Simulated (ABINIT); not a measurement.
# Quasiparticle gap of Be3N2 (P6_3/mmc) in ABINIT, part 2 of 3

Aim: the G0W0 gap of Be3N2 (P6_3/mmc) on PBEsol, step by step.

ABINIT 10.8.3; PBEsol and many-body steps on it, plane waves. Known limits of the many-body steps: not at the basis limit.

So far. Step 2 (Ground state): The gap is indirect, with the least direct gap 1.31 eV higher.

### 3. Bands along the symmetry lines

Level of this step: DFT, PBEsol, plane waves, norm-conserving pseudopotentials (ABINIT).

Levels along a band path, at the cheap level, show where the edges lie and whether the meshes to come will hold them.

The input, run.abi:

```
acell 3*1.0 Angstrom
rprim 
  2.841679226310 0.000000000023 0.000000000000
  -1.420839613175 2.460966399380 0.000000000000
  0.000000000000 0.000000000000 9.746841010000
ntypat 2
znucl 4 7
natom 10
typat 1 1 1 1 1 1 2 2 2 2
xred 
  0.333333333333 0.666666666667 0.078485970000
  0.666666666667 0.333333333333 0.578485970000
  0.666666666667 0.333333333333 0.921514030000
  0.333333333333 0.666666666667 0.421514030000
  0.000000000000 0.000000000000 0.250000000000
  0.000000000000 0.000000000000 0.750000000000
  0.000000000000 0.000000000000 0.000000000000
  0.000000000000 0.000000000000 0.500000000000
  0.333333333333 0.666666666667 0.250000000000
  0.666666666667 0.333333333333 0.750000000000
pp_dirpath "pseudos"
pseudos "Be.upf, N.upf"
ecut 38
iscf -2
irdden 1
kptopt 0
nkpt 39
kpt 
  0.00000000 0.00000000 0.00000000
  0.12500000 0.00000000 0.00000000
  0.25000000 0.00000000 0.00000000
  0.37500000 0.00000000 0.00000000
  0.50000000 0.00000000 0.00000000
  0.45833333 0.08333333 0.00000000
  0.41666666 0.16666666 0.00000000
  0.37500000 0.25000000 0.00000000
  0.33333333 0.33333333 0.00000000
  0.25000000 0.25000000 0.00000000
  0.16666666 0.16666666 0.00000000
  0.08333333 0.08333333 0.00000000
  0.00000000 0.00000000 0.00000000
  0.00000000 0.00000000 0.12500000
  0.00000000 0.00000000 0.25000000
  0.00000000 0.00000000 0.37500000
  0.00000000 0.00000000 0.50000000
  0.12500000 0.00000000 0.50000000
  0.25000000 0.00000000 0.50000000
  0.37500000 0.00000000 0.50000000
  0.50000000 0.00000000 0.50000000
  0.45833333 0.08333333 0.50000000
  0.41666666 0.16666666 0.50000000
  0.37500000 0.25000000 0.50000000
  0.33333333 0.33333333 0.50000000
  0.25000000 0.25000000 0.50000000
  0.16666666 0.16666666 0.50000000
  0.08333333 0.08333333 0.50000000
  0.00000000 0.00000000 0.50000000
  0.50000000 0.00000000 0.50000000
  0.50000000 0.00000000 0.37500000
  0.50000000 0.00000000 0.25000000
  0.50000000 0.00000000 0.12500000
  0.50000000 -0.00000000 0.00000000
  0.33333333 0.33333333 0.50000000
  0.33333333 0.33333333 0.37500000
  0.33333333 0.33333333 0.25000000
  0.33333333 0.33333333 0.12500000
  0.33333333 0.33333333 0.00000000
istwfk *1
nband 36
nbdbuf 9
tolwfr 1e-07
nstep 50
prtwf 0
prtvol 0
indata_prefix "in"
outdata_prefix "out"
tmpdata_prefix "tmp"
```

Command:

```bash
> OMP_NUM_THREADS=1 mpirun -n 4 abinit run.abi > log
```

Numbers of over 12 decimals in the logs are rounded to 6 here.

Log:

```text
.Version 10.8.3 of ABINIT. v10.8.2 released Aug 2026.

 Symmetries : space group P6_3/m m c (#194); Bravais hP (primitive hexag.)
[... echo of the input left out ...]
== DATASET  1 ==================================================================
-   mpi_nproc: 4, omp_nthreads: 1 (-1 if OMP is not activated)

--- !DatasetInfo
iteration_state: {dtset: 1, }
dimensions: {natom: 10, nkpt: 39, mband: 36, nsppol: 1, nspinor: 1, nspden: 1, mpw: 5187, }
cutoff_energies: {ecut:  38.0, pawecutdg:  -1.0, }
electrons: {nelect:   4.40000000E+01, charge:   0.00000000E+00, occopt:   1.00000000E+00, tsmear:   1.00000000E-02, }

 Real(R)+Recip(G) space primitive vectors, cartesian coordinates (Bohr,Bohr^-1):
 R(1)=  5.3699955  0.0000000  0.0000000  G(1)=  0.1862199  0.1075141  0.0000000
 R(2)= -2.6849977  4.6505525  0.0000000  G(2)=  0.0000000  0.2150282  0.0000000
 R(3)=  0.0000000  0.0000000 18.4188601  G(3)=  0.0000000  0.0000000  0.0542922
 Unit cell volume ucvol=  4.5998241E+02 bohr^3
 Angles (23,13,12)=  9.00000000E+01  9.00000000E+01  1.20000000E+02 degrees

 getcut: wavevector=  0.0000  0.0000  0.0000  ngfft=  30  30 108
         ecut(hartree)=     38.000   => boxcut(ratio)=   2.01471

--- Pseudopotential description ------------------------------------------------
- Be Generated using ONCVPSP code by D. R. Hamann
-  4.00000   4.00000  180301                  znucl, zion, pspdat
12 -116133 1 -1 1358                          pspcod,pspxc,lmax,lloc,mmax
     nproj     2     2
  pspatm : epsatm=    3.86291605
         --- l  ekb(1:nproj) -->
             0   -7.966826   -2.672546
             1   -3.431835   -0.651830
 pspatm: atomic psp has been read  and splines computed

- N Generated using ONCVPSP code by D. R. Hamann
-  7.00000   5.00000  180301                  znucl, zion, pspdat
12 -116133 1 -1 1058                          pspcod,pspxc,lmax,lloc,mmax
     nproj     2     2
  pspatm : epsatm=    5.26508482
         --- l  ekb(1:nproj) -->
             0    7.464189    0.625868
[...]
pspatm: atomic psp has been read  and splines computed

--------------------------------------------------------------------------------

================================================================================
 prteigrs : about to open file out_EIG
 Non-SCF case, kpt    1 (  0.00000  0.00000  0.00000), residuals and eigenvalues=
  8.15E-08  4.61E-08  7.14E-08  5.92E-08  8.82E-08  8.88E-08  5.95E-08  2.21E-08
  3.00E-08  5.02E-08  1.54E-08  1.80E-08  4.80E-08  3.31E-08  9.59E-08  1.88E-08
  7.82E-08  3.43E-08  4.84E-08  9.04E-08  1.59E-08  2.47E-08  4.41E-08  5.51E-08
[...]
3.10E-05  1.69E-04  2.37E-06  4.32E-04
 -3.3805E+00 -3.3805E+00 -3.3800E+00 -3.3800E+00 -3.3345E+00 -3.3345E+00
 -3.9034E-01 -3.7109E-01 -3.4531E-01 -3.1131E-01 -7.0690E-02  1.4792E-02
  8.0769E-02  1.6651E-01  1.6651E-01  1.8018E-01  1.8018E-01  1.9206E-01
[...]
Non-SCF case, kpt   39 (  0.33333  0.33333  0.00000), residuals and eigenvalues=
[...]
4.3720E-01  5.0739E-01  5.0739E-01  5.2202E-01  6.2422E-01  6.6038E-01
  6.6051E-01  6.8630E-01  6.8711E-01  7.1460E-01  7.1621E-01  7.4161E-01

--- !ResultsGS
iteration_state: {dtset: 1, }
comment   : Summary of ground state results
lattice_vectors:
- [  5.3699955,   0.0000000,   0.0000000, ]
- [ -2.6849977,   4.6505525,   0.0000000, ]
- [  0.0000000,   0.0000000,  18.4188601, ]
lattice_lengths: [   5.37000,    5.37000,   18.41886, ]
lattice_angles: [ 90.000,  90.000, 120.000, ] # degrees, (23, 13, 12)
lattice_volume:   4.5998241E+02
convergence: {deltae:  0.000E+00, res2:  0.000E+00, residm:  9.977E-08, diffor:  0.000E+00, }
etotal    :  -1.25056710E+02
entropy   :   0.00000000E+00
fermie    :   2.09964007E-01
cartesian_stress_tensor: null
pressure_GPa: null
xred      :
- [  3.3333E-01,   6.6667E-01,   7.8486E-02, Be]
- [  6.6667E-01,   3.3333E-01,   5.7849E-01, Be]
- [  6.6667E-01,   3.3333E-01,   9.2151E-01, Be]
- [  3.3333E-01,   6.6667E-01,   4.2151E-01, Be]
- [  0.0000E+00,   0.0000E+00,   2.5000E-01, Be]
- [  0.0000E+00,   0.0000E+00,   7.5000E-01, Be]
- [  0.0000E+00,   0.0000E+00,  -1.3878E-17,  N]
- [  0.0000E+00,   0.0000E+00,   5.0000E-01,  N]
- [  3.3333E-01,   6.6667E-01,   2.5000E-01,  N]
- [  6.6667E-01,   3.3333E-01,   7.5000E-01,  N]
cartesian_forces: null
force_length_stats: {min: null, max: null, mean: null, }

 Integrated electronic density in atomic spheres:
 ------------------------------------------------
 Atom  Sphere_radius  Integrated_density
[...]
================================================================================

 ----iterations are completed or convergence reached----

 Mean square residual over all n,k,spin=   42.368E-09; max=  99.775E-09
 reduced coordinates (array xred) for   10 atoms
[...]
0.333333333333      0.666666666667      0.250000000000
       0.666666666667      0.333333333333      0.750000000000

 cartesian coordinates (angstrom) at end:
[...]
length scales=  1.889726125908  1.889726125908  1.889726125908 bohr
              =  1.000000000000  1.000000000000  1.000000000000 angstroms
 prteigrs : about to open file out_EIG
 Eigenvalues (hartree) for nkpt=  39  k points:
 kpt#   1, nband= 36, wtk=  1.00000, kpt=  0.0000  0.0000  0.0000 (reduced coord)
[...]
kpt#   2, nband= 36, wtk=  1.00000, kpt=  0.1250  0.0000  0.0000 (reduced coord)
[...]
kpt#   3, nband= 36, wtk=  1.00000, kpt=  0.2500  0.0000  0.0000 (reduced coord)
[...]
kpt#  38, nband= 36, wtk=  1.00000, kpt=  0.3333  0.3333  0.1250 (reduced coord)
[...]
0.68660    0.71192    0.71247    0.73376
 kpt#  39, nband= 36, wtk=  1.00000, kpt=  0.3333  0.3333  0.0000 (reduced coord)
[...]
0.05313    0.08542    0.08595    0.09628    0.09628    0.18859    0.40281    0.43720
   0.43720    0.50739    0.50739    0.52202    0.62422    0.66038    0.66051    0.68630
   0.68711    0.71460    0.71621    0.74161

== END DATASET(S) ==============================================================
================================================================================

 -outvars: echo values of variables after computation  --------
            nband          36
             nkpt          39
          spgroup         194
 [... the other variables as echoed above ...]

 Calculation completed.
```

Wall time 28 s (4 MPI ranks of Arm Neoverse V1, shared host); peak memory 0.37 GiB; 1.9 min of CPU time.

Numbers from this step:

- gap: 3.248 eV
- k of the valence top: 0, 0, 0
- k of the conduction bottom: 0.5, 0, 0
- least direct gap: 4.645 eV

The gap is 3.248 eV, −0.163 eV from the run before at this level.

Electronic bands along the path, in eV, zero at the top of the highest filled band:

```
    point  band 19  band 20  band 21  band 22  band 23  band 24  band 25  band 26
        Γ    -0.49    -0.40     0.00     0.00     6.09     7.08     7.72     8.41
        M    -2.23    -2.05    -1.44    -1.40     3.25     5.05     7.30     7.48
        K    -3.37    -3.09    -3.09    -0.58     5.25     6.18     6.18     8.09
        Γ    -0.49    -0.40     0.00     0.00     6.09     7.08     7.72     8.41
        A    -0.19    -0.19    -0.19    -0.19     6.74     6.74     8.03     8.03
        L    -2.06    -2.06    -1.74    -1.74     4.41     4.41     6.93     6.93
        H    -3.01    -3.01    -1.66    -1.66     5.94     5.94     6.67     6.67
        A    -0.19    -0.19    -0.19    -0.19     6.74     6.74     8.03     8.03
jump to L    -2.06    -2.06    -1.74    -1.74     4.41     4.41     6.93     6.93
        M    -2.23    -2.05    -1.44    -1.40     3.25     5.05     7.30     7.48
jump to H    -3.01    -3.01    -1.66    -1.66     5.94     5.94     6.67     6.67
        K    -3.37    -3.09    -3.09    -0.58     5.25     6.18     6.18     8.09
```

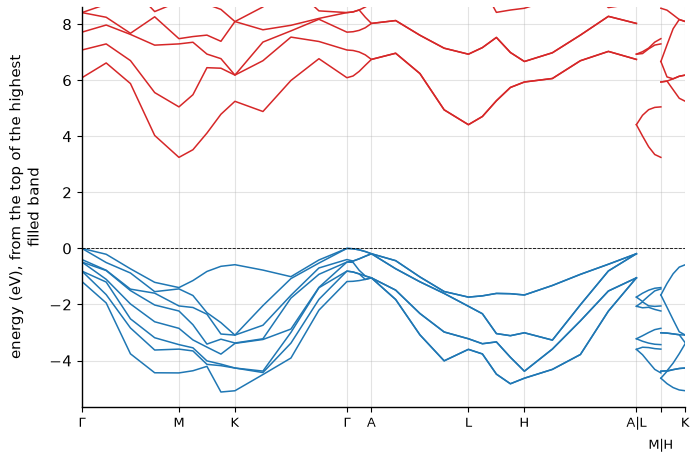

Electronic bands along the path; lines of filled and empty bands in two colours.

### 4. Empty states on the mesh, 6×6×2 mesh, 513 bands

The sums over transitions need many empty states on a uniform mesh; this step solves for them.

The input, run.abi:

```
acell 3*1.0 Angstrom
rprim 
  2.841679226310 0.000000000023 0.000000000000
  -1.420839613175 2.460966399380 0.000000000000
  0.000000000000 0.000000000000 9.746841010000
ntypat 2
znucl 4 7
natom 10
typat 1 1 1 1 1 1 2 2 2 2
xred 
  0.333333333333 0.666666666667 0.078485970000
  0.666666666667 0.333333333333 0.578485970000
  0.666666666667 0.333333333333 0.921514030000
  0.333333333333 0.666666666667 0.421514030000
  0.000000000000 0.000000000000 0.250000000000
  0.000000000000 0.000000000000 0.750000000000
  0.000000000000 0.000000000000 0.000000000000
  0.000000000000 0.000000000000 0.500000000000
  0.333333333333 0.666666666667 0.250000000000
  0.666666666667 0.333333333333 0.750000000000
pp_dirpath "pseudos"
pseudos "Be.upf, N.upf"
ecut 38
ngkpt 6 6 2
nshiftk 1
shiftk 0 0 0
kptopt 1
chksymbreak 0
iscf -2
irdden 1
istwfk *1
nband 513
nbdbuf 46
tolwfr 1e-09
nstep 60
prtvol 0
indata_prefix "in"
outdata_prefix "out"
tmpdata_prefix "tmp"
```

Log:

```text
.Version 10.8.3 of ABINIT. v10.8.2 released Aug 2026.

 Symmetries : space group P6_3/m m c (#194); Bravais hP (primitive hexag.)
[... echo of the input left out ...]
== DATASET  1 ==================================================================
-   mpi_nproc: 4, omp_nthreads: 1 (-1 if OMP is not activated)

--- !DatasetInfo
iteration_state: {dtset: 1, }
dimensions: {natom: 10, nkpt: 14, mband: 513, nsppol: 1, nspinor: 1, nspden: 1, mpw: 5176, }
cutoff_energies: {ecut:  38.0, pawecutdg:  -1.0, }
electrons: {nelect:   4.40000000E+01, charge:   0.00000000E+00, occopt:   1.00000000E+00, tsmear:   1.00000000E-02, }

 Real(R)+Recip(G) space primitive vectors, cartesian coordinates (Bohr,Bohr^-1):
 R(1)=  5.3699955  0.0000000  0.0000000  G(1)=  0.1862199  0.1075141  0.0000000
 R(2)= -2.6849977  4.6505525  0.0000000  G(2)=  0.0000000  0.2150282  0.0000000
 R(3)=  0.0000000  0.0000000 18.4188601  G(3)=  0.0000000  0.0000000  0.0542922
 Unit cell volume ucvol=  4.5998241E+02 bohr^3
 Angles (23,13,12)=  9.00000000E+01  9.00000000E+01  1.20000000E+02 degrees

 getcut: wavevector=  0.0000  0.0000  0.0000  ngfft=  30  30 108
         ecut(hartree)=     38.000   => boxcut(ratio)=   2.01471

--- Pseudopotential description ------------------------------------------------
- Be Generated using ONCVPSP code by D. R. Hamann
-  4.00000   4.00000  180301                  znucl, zion, pspdat
12 -116133 1 -1 1358                          pspcod,pspxc,lmax,lloc,mmax
     nproj     2     2
  pspatm : epsatm=    3.86291605
         --- l  ekb(1:nproj) -->
             0   -7.966826   -2.672546
             1   -3.431835   -0.651830
 pspatm: atomic psp has been read  and splines computed

- N Generated using ONCVPSP code by D. R. Hamann
-  7.00000   5.00000  180301                  znucl, zion, pspdat
12 -116133 1 -1 1058                          pspcod,pspxc,lmax,lloc,mmax
     nproj     2     2
  pspatm : epsatm=    5.26508482
         --- l  ekb(1:nproj) -->
             0    7.464189    0.625868
[...]
pspatm: atomic psp has been read  and splines computed

--------------------------------------------------------------------------------

================================================================================
 prteigrs : about to open file out_EIG
 Non-SCF case, kpt    1 (  0.00000  0.00000  0.00000), residuals and eigenvalues=
  6.02E-10  7.30E-10  7.72E-10  6.00E-10  5.99E-10  8.89E-10  1.89E-10  2.09E-10
  1.53E-10  1.29E-10  5.11E-10  3.99E-10  4.88E-10  5.63E-10  8.92E-10  2.37E-11
  4.28E-10  1.49E-11  6.56E-10  5.16E-10  2.56E-11  6.90E-10  2.61E-10  5.17E-10
[...]
2.57E-03
 -3.3805E+00 -3.3805E+00 -3.3800E+00 -3.3800E+00 -3.3345E+00 -3.3345E+00
 -3.9034E-01 -3.7109E-01 -3.4531E-01 -3.1131E-01 -7.0690E-02  1.4792E-02
  8.0769E-02  1.6651E-01  1.6651E-01  1.8018E-01  1.8018E-01  1.9206E-01
[...]
7.4925E+00  7.4931E+00  7.4978E+00  7.5001E+00  7.5009E+00  7.5057E+00
  7.5099E+00  7.5284E+00  7.5342E+00  7.5415E+00  7.5487E+00  7.5528E+00
[...]
prteigrs : prtvol=0 or 1, do not print more k-points.

--- !ResultsGS
iteration_state: {dtset: 1, }
comment   : Summary of ground state results
lattice_vectors:
- [  5.3699955,   0.0000000,   0.0000000, ]
- [ -2.6849977,   4.6505525,   0.0000000, ]
- [  0.0000000,   0.0000000,  18.4188601, ]
lattice_lengths: [   5.37000,    5.37000,   18.41886, ]
lattice_angles: [ 90.000,  90.000, 120.000, ] # degrees, (23, 13, 12)
lattice_volume:   4.5998241E+02
convergence: {deltae:  0.000E+00, res2:  0.000E+00, residm:  9.990E-10, diffor:  0.000E+00, }
etotal    :  -1.25056710E+02
entropy   :   0.00000000E+00
fermie    :   2.09964007E-01
cartesian_stress_tensor: null
pressure_GPa: null
xred      :
- [  3.3333E-01,   6.6667E-01,   7.8486E-02, Be]
- [  6.6667E-01,   3.3333E-01,   5.7849E-01, Be]
- [  6.6667E-01,   3.3333E-01,   9.2151E-01, Be]
- [  3.3333E-01,   6.6667E-01,   4.2151E-01, Be]
- [  0.0000E+00,   0.0000E+00,   2.5000E-01, Be]
- [  0.0000E+00,   0.0000E+00,   7.5000E-01, Be]
- [  0.0000E+00,   0.0000E+00,  -1.3878E-17,  N]
- [  0.0000E+00,   0.0000E+00,   5.0000E-01,  N]
- [  3.3333E-01,   6.6667E-01,   2.5000E-01,  N]
- [  6.6667E-01,   3.3333E-01,   7.5000E-01,  N]
cartesian_forces: null
force_length_stats: {min: null, max: null, mean: null, }

 Integrated electronic density in atomic spheres:
 ------------------------------------------------
 Atom  Sphere_radius  Integrated_density
[...]
================================================================================

 ----iterations are completed or convergence reached----

 Mean square residual over all n,k,spin=   39.934E-11; max=  99.896E-11
 reduced coordinates (array xred) for   10 atoms
[...]
0.333333333333      0.666666666667      0.250000000000
       0.666666666667      0.333333333333      0.750000000000

 cartesian coordinates (angstrom) at end:
    1     -1.333e-11     1.640644     0.764990
    2      1.420840     0.820322     5.638411
    3      1.420840     0.820322     8.981851
[...]
9     -1.333e-11     1.640644     2.436710
   10      1.420840     0.820322     7.310131
 length scales=  1.889726125908  1.889726125908  1.889726125908 bohr
              =  1.000000000000  1.000000000000  1.000000000000 angstroms
 prteigrs : about to open file out_EIG
 Eigenvalues (hartree) for nkpt=  14  k points:
 kpt#   1, nband=513, wtk=  0.01389, kpt=  0.0000  0.0000  0.0000 (reduced coord)
[...]
7.47735    7.49025    7.49251    7.49308    7.49784    7.50007    7.50087    7.50568
   7.50994    7.52840    7.53418    7.54148    7.54871    7.55276    7.56881    7.57113
   7.58162
 prteigrs : prtvol=0 or 1, do not print more k-points.

== END DATASET(S) ==============================================================
================================================================================

 -outvars: echo values of variables after computation  --------
            nband         513
             nkpt          14
          spgroup         194
 [... the other variables as echoed above ...]

 Calculation completed.
```

Wall time 14 min (4 MPI ranks); peak memory 0.89 GiB.

This step gave:

```
gap                                                           : 3.248 eV
k of the valence top                                          : 0, 0, 0
k of the conduction bottom                                    : 0.5, 0, 0
least direct gap                                              : 4.645 eV
k points computed                                             : 14
lowest point of the top converged band, above the valence top : 186.1496 eV
```

On this mesh the gap is 3.248 eV.

### 5. Screening, 6×6×2 mesh, 467 bands, screening to 274.8 eV

The RPA dielectric matrix is built and inverted for each q.

This step: RPA screening on PBEsol, plane waves, norm-conserving pseudopotentials.

run.abi: that of step 4 with these lines changed.

```diff
@@ -28,10 +28,11 @@
 chksymbreak 0
-iscf -2
-irdden 1
 istwfk *1
-nband 513
-nbdbuf 46
-tolwfr 1e-09
-nstep 60
-prtvol 0
+occopt 1
+irdwfk 1
+optdriver 3
+nband 467
+ecuteps 10.1
+inclvkb 2
+awtr 1
+symchi 1
 indata_prefix "in"
```

Log:

```text
.Version 10.8.3 of ABINIT. v10.8.2 released Aug 2026.

 Symmetries : space group P6_3/m m c (#194); Bravais hP (primitive hexag.)
[... echo of the input left out ...]
== DATASET  1 ==================================================================
-   mpi_nproc: 4, omp_nthreads: 1 (-1 if OMP is not activated)

--- !DatasetInfo
iteration_state: {dtset: 1, }
dimensions: {natom: 10, nkpt: 14, mband: 467, nsppol: 1, nspinor: 1, nspden: 1, mpw: 5176, }
cutoff_energies: {ecut:  38.0, pawecutdg:  -1.0, }
electrons: {nelect:   4.40000000E+01, charge:   0.00000000E+00, occopt:   1.00000000E+00, tsmear:   1.00000000E-02, }

 SCREENING: Calculation of the susceptibility and dielectric matrices

 Based on a program developped by R.W. Godby, V. Olevano, G. Onida, and L. Reining.
 Incorporated in ABINIT by V. Olevano, G.-M. Rignanese, and M. Torrent.
.Using double precision arithmetic ; gwpc =  8

[... cell and pseudopotentials left out ...]
--------------------------------------------------------------------------------

 ==== K-mesh for the wavefunctions ====
 Number of points in the irreducible wedge :    14
[... list of points left out ...]
 Together with 24 symmetry operations and time-reversal symmetry
 yields    72 points in the full Brillouin Zone.

 ==== Q-mesh for the screening function ====
 Number of points in the irreducible wedge :    14
[... list of points left out ...]
 Together with 24 symmetry operations and time-reversal symmetry
 yields    72 points in the full Brillouin Zone.

 setmesh: FFT mesh size selected  =    20x   20x   80
          total number of points  =        32000

 vcoul_init : cutoff-mode = AUXILIARY_FUNCTION
 q-points for optical limit:   1
     1)      0.000010    0.000020    0.000030

- screening: taking advantage of time-reversal symmetry
- Maximum band index for partially occupied states nbvw = 22
- Remaining bands to be divided among processors   nbcw = 445
- Number of bands treated by each node ~111

 Number of electrons calculated from density =   44.0000; Expected =   44.0000
 average of density, n =  0.095656
 r_s =    1.3564
 omega_plasma =   29.8340 [eV]

 calculating chi0 at frequencies [eV] :
  1    0.000000E+00    0.000000E+00
  2    0.000000E+00    2.983399E+01

--------------------------------------------------------------------------------
  q-point number  1        q = ( 0.000000, 0.000000, 0.000000) [r.l.u.]
--------------------------------------------------------------------------------
[... chi0 elements left out ...]
 For q-point:  0.000010 0.000020 0.000030
  dielectric constant =   4.4217
  dielectric constant without local fields =   4.8118

  Average fulfillment of the sum rule on Im[epsilon] for q-point    1 :     96.94  [%]
[... wings left out ...]
  q-point number  2        q = ( 0.166667, 0.000000, 0.000000) [r.l.u.]
--------------------------------------------------------------------------------
[... chi0 elements left out ...]
  Average fulfillment of the sum rule on Im[epsilon] for q-point    2 :     98.15  [%]

 [... 12 further q-points ...]
```

It took 35 min on 4 MPI ranks; peak memory 4.8 GiB; 2.4 h of CPU time.

Numbers from this step:

```
ε∞ with local fields, on this mesh, along the program's q direction : 4.422
the same without local fields                                       : 4.812
plasma frequency                                                    : 29.83 eV
plane waves in the screening matrix                                 : 687
```

Local fields lower ε∞ by 8 %.

(Continued in part 3 of 3.)

[Paths, hosts, dates, memory and timing lines, banners, echoed tables and standing remarks are left out of the program output.]

[Logs are printed without paths, hosts, clocks, repeated set-up lines and the standing remarks that a program may print on its own settings, such as how far it seeks lower states.]

[Runs of the session that timed out or met a known fault of the program may be left out.]

[Hosts, paths, dates, database ids (printed as entryN), source tags and the programs' standing remarks are cut or masked in the printed files.]

[G0W0 gaps are taken among the corrected bands and points alone; a level outside them can change the order at an edge.]

[Where the unnamed code stands beside ABINIT at settings called matched, ABINIT's density can come from a denser mesh and the files from another edition; pairs whose starting gaps differed by over 0.03 eV were left out, so agreement reads better than it is.]
